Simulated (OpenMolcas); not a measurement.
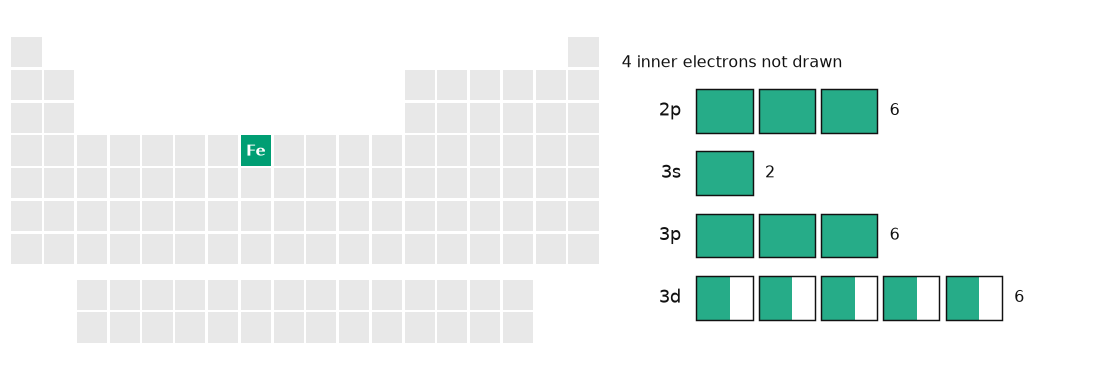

Left, the place of iron in the periodic table; right, the outer shells of the leading configuration of the lowest level: a box for each of the 2l + 1 orbitals, shaded by the share of the shell that is filled, with the electron count at the right.

Run report: Fe²⁺, multiconfigurational calculation (part 1 of 2)

- system: Fe²⁺, among 5 point charges of −0.65 e at 2.08 Å, trigonal bipyramid (D3h), axial distortion 1.07, whose field is part of the energies.
- method: state-averaged CASSCF, active space 6 electrons in the shell 3d, basis ANO-RCC-VDZP, DKH2 scalar Hamiltonian, spin-orbit coupling by RASSI with atomic mean-field integrals (OpenMolcas)

### Input
```
&GATEWAY
Coord
1

Fe 0.0 0.0 0.0
Basis=ANO-RCC-VDZP
Group=NoSym
NoMove
AngMom=0.0 0.0 0.0
AMFI
XField
5 Angstrom 0
2.080000 0.000000 0.000000 -0.650000
-1.040000 1.801333 0.000000 -0.650000
-1.040000 -1.801333 0.000000 -0.650000
0.000000 0.000000 2.225600 -0.650000
0.000000 0.000000 -2.225600 -0.650000
&SEWARD
&RASSCF
FileOrb=start.orb
Symmetry=1
Spin=5
nActEl=6 0 0
Inactive=9
Ras2=5
CIRoot=5 5 1
SDav=5
CIMx=300
Iter=120 100
PrWF=0.3
OrbListing=Nothing
MaxOrb=0
>>> COPY $Project.JobIph JOB001
&RASSCF
FileOrb=start.orb
Symmetry=1
Spin=3
nActEl=6 0 0
Inactive=9
Ras2=5
CIRoot=45 45 1
SDav=45
CIMx=300
Iter=120 100
PrWF=0.3
OrbListing=Nothing
MaxOrb=0
>>> COPY $Project.JobIph JOB002
&RASSCF
FileOrb=start.orb
Symmetry=1
Spin=1
nActEl=6 0 0
Inactive=9
Ras2=5
CIRoot=50 50 1
SDav=50
CIMx=300
Iter=120 100
PrWF=0.3
OrbListing=Nothing
MaxOrb=0
>>> COPY $Project.JobIph JOB003
&RASSI
NrOfJobIphs=3 5 45 50
1 2 3 4 5
1 2 3 4 5 6 7 8 9 10 11 12 13 14 15 16 17 18 19 20 21 22 23 24 25 26 27
28 29 30 31 32 33 34 35 36 37 38 39 40 41 42 43 44 45
1 2 3 4 5 6 7 8 9 10 11 12 13 14 15 16 17 18 19 20 21 22 23 24 25 26 27
28 29 30 31 32 33 34 35 36 37 38 39 40 41 42 43 44 45 46 47 48 49 50
IphNames
JOB001
JOB002
JOB003
EJob
SpinOrbit
DIPRint=1.0
SOCoupling=1000.0
Subsets=2
Property=9
'ANGMOM' 1 'ANGMOM' 2 'ANGMOM' 3 'MLTPL  1' 1 'MLTPL  1' 2 'MLTPL  1' 3
'AMFI' 1 'AMFI' 2 'AMFI' 3
SOProperty=3
'ANGMOM' 1 'ANGMOM' 2 'ANGMOM' 3
```

The file start.orb holds starting orbitals from an earlier step. A driver script formed the levels outside the program, from RASSI's spin-orbit matrix and the active-space energies, averaged over the components of each term or state.

Hardware: 1 thread of Arm Neoverse V1, 24 GiB of memory available, shared host.

Launched with:
```bash
OMP_NUM_THREADS=1 MOLCAS_MEM=1689 MOLCAS_PROJECT=a pymolcas a.inp > a.log  # once for each step of the input, in one work folder
```

### The program's output (extracts)
```
--- SEWARD ---
Basis set label: FE.ANO-RCC...5S4P2D1F.

      Electronic valence basis set:
      ------------------
      Associated Effective Charge  26.000000 au
      Associated Actual Charge     26.000000 au
      Nuclear Model: Point charge

      Shell  nPrim  nBasis  Cartesian Spherical Contaminant
         s      21       5        X
         p      15       4        X
         d      10       2                 X
         f       6       1                 X
                  Relativistic Douglas-Kroll-Hess integrals:
                    - DKH order of Hamiltonian: 2
                    - DKH order of Properties : 0
                  Atomic mean-field integrals
--- RASSCF ---
Wave function specifications:
      -----------------------------

      Number of closed shell electrons          18
      Number of electrons in active shells       6
      Max number of holes in RAS1 space          0
      Max nr of electrons in RAS3 space          0
      Number of inactive orbitals                9
      Number of active orbitals                  5
      Number of secondary orbitals              20
      Spin quantum number                      2.0
      State symmetry                             1
Orbital specifications:
      -----------------------

      Symmetry species                           1
                                                 a
      Frozen orbitals                            0
      Inactive orbitals                          9
      Active orbitals                            5
      RAS1 orbitals                              0
      RAS2 orbitals                              5
      RAS3 orbitals                              0
      Secondary orbitals                        20
      Deleted orbitals                           0
      Number of basis functions                 34
      Number of CSFs                             5
      Number of root(s) required                 5
      Iter CI   SX   CI       RASSCF       Energy    max ROT     max BLB   max BLB  Level Ln srch  Step   QN
          iter iter root      energy       change     param      element    value   shift minimum  type update
 Nr of preliminary CI iterations:   1
      Total energies have been shifted. Add                -1000.00 au
        1   1    6    0  -272.08328752    0.00E+00  -9.11E-02   12  25 1  1.66E-01*  0.04   0.00    SX    NO
        2   1    7    0  -272.10558865   -2.23E-02* -5.26E-02    8  21 1  1.76E-01*  0.25   0.00    SX    NO
        3   1    6    0  -272.11820969   -1.26E-02*  3.77E-02    9  22 1 -1.06E-01*  0.10   0.00    SX    NO
        4   1    6    0  -272.12208595   -3.88E-03*  2.81E-02    8  21 1  8.00E-02*  0.21   0.00    SX    NO
        5   1    6    0  -272.12484514   -2.76E-03*  1.10E-02    9  22 1 -5.78E-02*  0.13   0.59    LS   YES
        6   1    6    0  -272.12756551   -2.72E-03* -5.87E-04    9  22 1 -3.59E-03*  0.16   1.05    QN   YES
        7   1    5    0  -272.12757297   -7.46E-06* -7.43E-05    9  22 1 -1.71E-04*  0.16   1.03    QN   YES
        8   1    4    0  -272.12757301   -3.94E-08* -2.80E-05   14  20 1 -3.06E-05   0.16   1.29    QN   YES
        9   1    3    0  -272.12757301   -2.99E-09   2.15E-06    7  20 1  5.78E-06   0.16   1.03    QN   YES
      Convergence after  9 iterations
       10   1    3    0  -272.12757301   -1.98E-11   2.15E-06    7  20 1  1.03E-06   0.16   1.03    QN   YES
      Natural orbitals and occupation numbers for root  1
      sym 1:   1.000000   2.000000   1.000000   1.000000   1.000000
      Natural orbitals and occupation numbers for root  2
      sym 1:   2.000000   1.000000   1.000000   1.000000   1.000000
      Natural orbitals and occupation numbers for root  3
      sym 1:   2.000000   1.000000   1.000000   1.000000   1.000000
::    RASSCF root number  1 Total energy:  -1272.12951110
::    RASSCF root number  2 Total energy:  -1272.12951110
::    RASSCF root number  3 Total energy:  -1272.12793024
::    RASSCF root number  4 Total energy:  -1272.12793024
::    RASSCF root number  5 Total energy:  -1272.12298240
--- RASSCF ---
Wave function specifications:
      -----------------------------

      Number of closed shell electrons          18
      Number of electrons in active shells       6
      Max number of holes in RAS1 space          0
      Max nr of electrons in RAS3 space          0
      Number of inactive orbitals                9
      Number of active orbitals                  5
      Number of secondary orbitals              20
      Spin quantum number                      1.0
      State symmetry                             1
Orbital specifications:
      -----------------------

      Symmetry species                           1
                                                 a
      Frozen orbitals                            0
      Inactive orbitals                          9
      Active orbitals                            5
      RAS1 orbitals                              0
      RAS2 orbitals                              5
      RAS3 orbitals                              0
      Secondary orbitals                        20
      Deleted orbitals                           0
      Number of basis functions                 34
      Number of CSFs                            45
      Number of root(s) required                45
      Iter CI   SX   CI       RASSCF       Energy    max ROT     max BLB   max BLB  Level Ln srch  Step   QN
          iter iter root      energy       change     param      element    value   shift minimum  type update
 Nr of preliminary CI iterations:   1
      Total energies have been shifted. Add                -1000.00 au
        1   1    6    0  -271.97235147    0.00E+00   1.12E-02   11  24 1 -1.94E-02*  0.16   0.00    SX    NO
        2   1    6    0  -271.97289525   -5.44E-04* -5.82E-03    7  21 1 -2.20E-02*  0.13   0.00    SX    NO
        3   1    6    0  -271.97301677   -1.22E-04*  5.01E-03    7  21 1  1.27E-02*  0.15   0.00    SX    NO
        4   1    6    0  -271.97308385   -6.71E-05* -3.72E-03    9  22 1 -1.05E-02*  0.14   0.00    SX    NO
        5   1    6    0  -271.97312101   -3.72E-05* -1.60E-03    7  21 1  7.88E-03*  0.15   0.56    LS   YES
        6   1    4    0  -271.97317495   -5.39E-05* -2.73E-05   11  24 1 -6.32E-05   0.14   1.01    QN   YES
        7   1    3    0  -271.97317496   -1.35E-08* -4.00E-06    9  22 1 -2.26E-05   0.14   1.19    QN   YES
        8   1    3    0  -271.97317496   -5.01E-10  -7.68E-07    9  22 1 -9.17E-07   0.14   1.03    QN   YES
      Convergence after  8 iterations
        9   1    3    0  -271.97317496   -4.32E-12  -7.68E-07   12  15 1  1.65E-07   0.14   1.03    QN   YES
      Natural orbitals and occupation numbers for root  1
      sym 1:   1.593670   1.593670   0.484965   1.163847   1.163847
      Natural orbitals and occupation numbers for root  2
      sym 1:   1.123698   1.641748   1.241537   1.215960   0.777057
      Natural orbitals and occupation numbers for root  3
      sym 1:   1.641748   1.123698   0.776696   1.228947   1.228911
::    RASSCF root number  1 Total energy:  -1272.03020206
::    RASSCF root number  2 Total energy:  -1272.02899142
::    RASSCF root number  3 Total energy:  -1272.02899142
::    RASSCF root number  4 Total energy:  -1272.02879485
::    RASSCF root number  5 Total energy:  -1272.02879485
::    RASSCF root number  6 Total energy:  -1272.02703624
::    RASSCF root number  7 Total energy:  -1272.02703624
::    RASSCF root number  8 Total energy:  -1272.02604322
::    RASSCF root number  9 Total energy:  -1272.02602859
::    RASSCF root number 10 Total energy:  -1272.02499622
::    RASSCF root number 11 Total energy:  -1272.02499622
::    RASSCF root number 12 Total energy:  -1272.01711539
::    RASSCF root number 13 Total energy:  -1272.01634321
::    RASSCF root number 14 Total energy:  -1272.01634321
::    RASSCF root number 15 Total energy:  -1272.01182893
::    RASSCF root number 16 Total energy:  -1272.01179839
::    RASSCF root number 17 Total energy:  -1272.01174306
::    RASSCF root number 18 Total energy:  -1272.01174306
::    RASSCF root number 19 Total energy:  -1272.01104666
::    RASSCF root number 20 Total energy:  -1272.01104666
::    RASSCF root number 21 Total energy:  -1272.01074088
::    RASSCF root number 22 Total energy:  -1272.00251861
::    RASSCF root number 23 Total energy:  -1272.00248522
::    RASSCF root number 24 Total energy:  -1272.00154581
::    RASSCF root number 25 Total energy:  -1272.00154581
::    RASSCF root number 26 Total energy:  -1271.99891057
::    RASSCF root number 27 Total energy:  -1271.99891057
::    RASSCF root number 28 Total energy:  -1271.99889400
::    RASSCF root number 29 Total energy:  -1271.99889400
::    RASSCF root number 30 Total energy:  -1271.99859683
--- RASSCF ---
Wave function specifications:
      -----------------------------

      Number of closed shell electrons          18
      Number of electrons in active shells       6
      Max number of holes in RAS1 space          0
      Max nr of electrons in RAS3 space          0
      Number of inactive orbitals                9
      Number of active orbitals                  5
      Number of secondary orbitals              20
      Spin quantum number                      0.0
      State symmetry                             1
Orbital specifications:
      -----------------------

      Symmetry species                           1
                                                 a
      Frozen orbitals                            0
      Inactive orbitals                          9
      Active orbitals                            5
      RAS1 orbitals                              0
      RAS2 orbitals                              5
      RAS3 orbitals                              0
      Secondary orbitals                        20
      Deleted orbitals                           0
      Number of basis functions                 34
      Number of CSFs                            50
      Number of root(s) required                50
      Iter CI   SX   CI       RASSCF       Energy    max ROT     max BLB   max BLB  Level Ln srch  Step   QN
          iter iter root      energy       change     param      element    value   shift minimum  type update
 Nr of preliminary CI iterations:   1
      Total energies have been shifted. Add                -1000.00 au
        1   1    5    0  -271.89638578    0.00E+00   5.61E-03   11  24 1 -9.67E-03*  0.14   0.00    SX    NO
        2   1    6    0  -271.89651659   -1.31E-04*  3.01E-03    7  21 1 -1.11E-02*  0.13   0.00    SX    NO
        3   1    6    0  -271.89654701   -3.04E-05* -2.60E-03    8  20 1  6.55E-03*  0.14   0.00    SX    NO
        4   1    6    0  -271.89656400   -1.70E-05*  1.97E-03    9  22 1 -5.48E-03*  0.13   0.00    SX    NO
        5   1    6    0  -271.89657392   -9.92E-06*  8.57E-04    8  20 1  4.18E-03*  0.14   0.56    LS   YES
        6   1    4    0  -271.89658920   -1.53E-05* -1.01E-05    9  22 1 -3.26E-05   0.13   1.00    QN   YES
        7   1    3    0  -271.89658921   -2.38E-09  -2.03E-06    9  22 1 -9.94E-06   0.13   1.23    QN   YES
      Convergence after  7 iterations
        8   1    3    0  -271.89658921   -1.09E-10  -2.03E-06   12  15 1  2.78E-07   0.13   1.23    QN   YES
      Natural orbitals and occupation numbers for root  1
      sym 1:   1.825830   1.827298   1.012845   1.012842   0.321185
      Natural orbitals and occupation numbers for root  2
      sym 1:   1.827298   1.825830   1.012842   1.012845   0.321185
      Natural orbitals and occupation numbers for root  3
      sym 1:   1.442784   1.442784   1.182093   1.182093   0.750245
::    RASSCF root number  1 Total energy:  -1271.98112412
::    RASSCF root number  2 Total energy:  -1271.98112412
::    RASSCF root number  3 Total energy:  -1271.97924068
::    RASSCF root number  4 Total energy:  -1271.97921865
::    RASSCF root number  5 Total energy:  -1271.97856188
::    RASSCF root number  6 Total energy:  -1271.97856188
::    RASSCF root number  7 Total energy:  -1271.97714353
::    RASSCF root number  8 Total energy:  -1271.97714353
::    RASSCF root number  9 Total energy:  -1271.97692821
::    RASSCF root number 10 Total energy:  -1271.97649663
::    RASSCF root number 11 Total energy:  -1271.97649663
::    RASSCF root number 12 Total energy:  -1271.97304317
::    RASSCF root number 13 Total energy:  -1271.97304313
::    RASSCF root number 14 Total energy:  -1271.97018567
::    RASSCF root number 15 Total energy:  -1271.97018567
::    RASSCF root number 16 Total energy:  -1271.97001669
::    RASSCF root number 17 Total energy:  -1271.96934693
::    RASSCF root number 18 Total energy:  -1271.96934693
::    RASSCF root number 19 Total energy:  -1271.96733108
::    RASSCF root number 20 Total energy:  -1271.96733108
::    RASSCF root number 21 Total energy:  -1271.96571599
::    RASSCF root number 22 Total energy:  -1271.96570000
::    RASSCF root number 23 Total energy:  -1271.94238865
::    RASSCF root number 24 Total energy:  -1271.93161531
::    RASSCF root number 25 Total energy:  -1271.93161531
::    RASSCF root number 26 Total energy:  -1271.92828525
::    RASSCF root number 27 Total energy:  -1271.92828525
::    RASSCF root number 28 Total energy:  -1271.92656977
::    RASSCF root number 29 Total energy:  -1271.89809504
::    RASSCF root number 30 Total energy:  -1271.89809504
```

(Continued in part 2.) Outcome of the run: converged.

The OpenMolcas run behind this took 25 s (wall time) on one thread of Arm Neoverse V1. The machine was shared with other jobs, which can slow a run.
